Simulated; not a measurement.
# Which axis? Three views of Ti₅Ge₃

Ti₅Ge₃ in the hexagonal space group P6₃/mcm, a = 7.497 Å and c = 5.147 Å. This is the relaxed structure, by PBEsol.

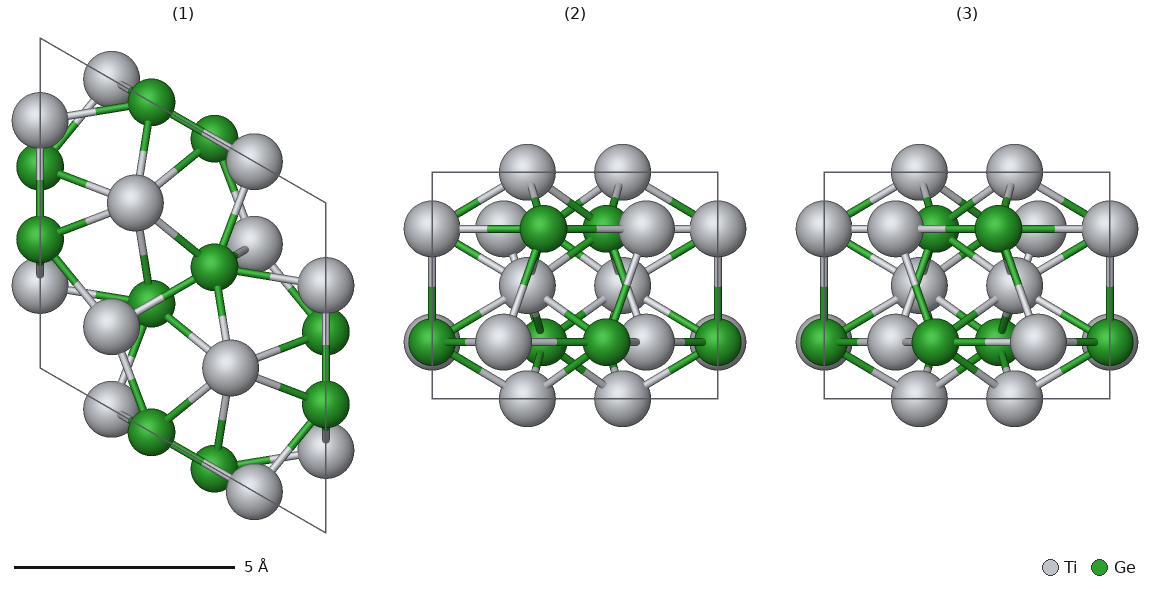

**Which panel looks down c?** Panel (1). Down c the outline of a hexagonal cell is a rhombus with angles of 60° and 120°, 7.50 Å on a side. The other two show rectangles of 6.49 by 5.15 Å, since a and b make an angle of 120° and so one of them is seen foreshortened.

Atoms that lie behind one another merge in such a view: the 26 balls drawn show at 18 places down a, 18 places down b and 22 places down c.

The run says nothing on whether this crystal structure is the stable one.

Cost of the run (cell relaxation, PBEsol, Ti5Ge3, 16 atoms, k-mesh 6×6×8, cutoff 420 eV): 74 s of wall time on 4 threads of Intel Xeon Platinum 8488C (Sapphire Rapids), shared host.
